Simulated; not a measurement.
# How the atoms sit in Na₂WO₄

Na₂WO₄ in the cubic space group Fd3̄m, a = 9.109 Å. The picture shows the structure after relaxing cell and atoms with PBEsol.

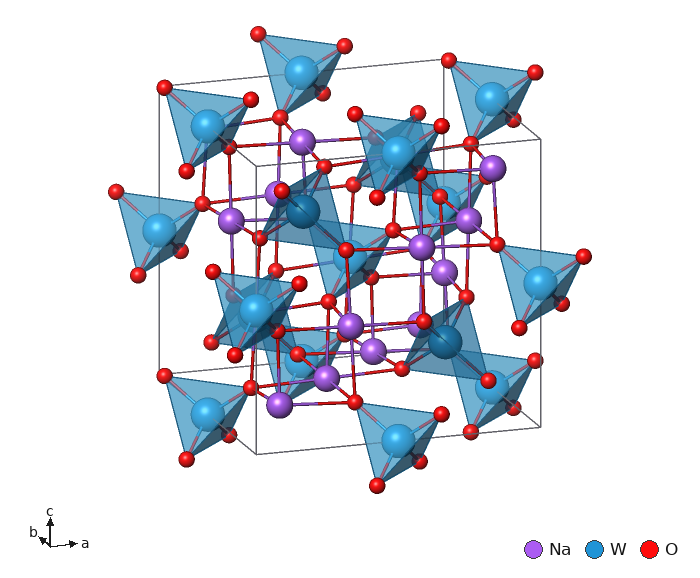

The W atoms sit inside the shaded polyhedra. The frame is the conventional cell. Atoms beyond the cell are drawn where they complete the neighbours of those inside.

Each Na has six O neighbours, 2.39 Å away, at the corners of an octahedron. Around each W lie four O, at the corners of a regular tetrahedron, 1.79 Å away. The NaO₆ octahedra share edges with one another. No two WO₄ tetrahedra have an atom in common. Each O is bound to three Na and one W. The bonds link all atoms into one three-dimensional net.

The conventional cell holds 8 formula units in 755.9 Å³, which makes a density of 5.16 g/cm³. The relaxed cell's volume is 0.7 % smaller than the measured one.

Cost of the run (cell relaxation, PBEsol, Na2WO4, 14 atoms, k-mesh 5×5×5, cutoff 420 eV): 10 s of wall time on 4 threads of Arm Neoverse V2, shared host.
